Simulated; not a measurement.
# SnSeS: does the functional matter for S of holes?

SnSeS, trigonal, space group P3m1 (No. 156); a = 3.734 Å and c = 6.108 Å. The same cell, computed in the unnamed code with PBEsol and LDA; rigid bands, constant relaxation time.

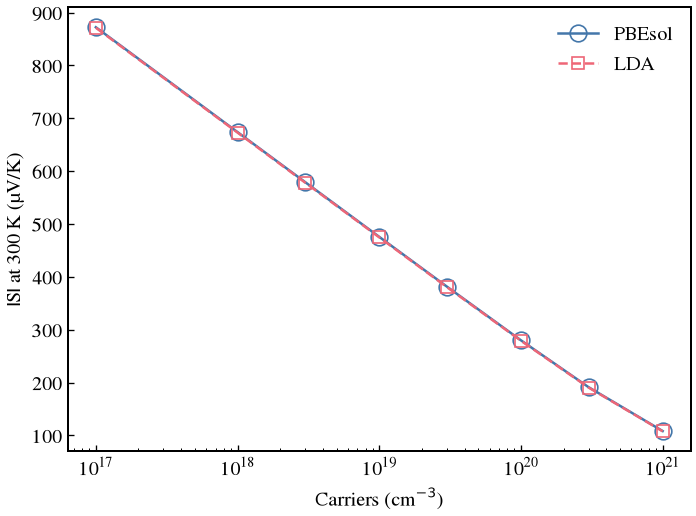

| functional | gap (eV) | |S| at 10²⁰ cm⁻³ (µV/K) |
| --- | --- | --- |
| PBEsol | 0.79 | 280 |
| LDA | 0.71 | 279 |

At 10²⁰ cm⁻³ the functionals agree on |S| of holes to within 2 µV/K. The bands have no spin–orbit coupling, which in a crystal with Sn shifts and splits the band edges somewhat. Whether SnSeS takes this structure at room conditions isn't tested here.

Wall times in the study that this comes from, which may hold more runs than are used here (unnamed code, SnSeS, 3 atoms, cutoff 420 eV), all on 2 threads of Intel Xeon Platinum 8488C (Sapphire Rapids), shared host:

| run | level | k-mesh | dense mesh | runs | wall time |
| --- | --- | --- | --- | --- | --- |
| SCF | PBEsol | 6×6×4 | – | 1 | 2.6 s |
| cell relaxation | PBEsol | 9×9×4 | – | 2 | 11 to 24 s each |
| SCF, dense-mesh levels and bands, from a saved state | PBEsol | 9×9×4 | 18×18×10 | 1 | 17 s |
| SCF and states at listed k-points, from a saved state | PBEsol | 9×9×4 | – | 3 | 4.1 to 13 s each |
| SCF | LDA | 9×9×4 | – | 2 | 2.6 to 2.8 s each |
| SCF, dense-mesh levels and bands, from a saved state | LDA | 9×9×4 | 18×18×10 | 1 | 18 s |
| SCF and states at listed k-points, from a saved state | LDA | 9×9×4 | – | 3 | 3.9 to 13 s each |
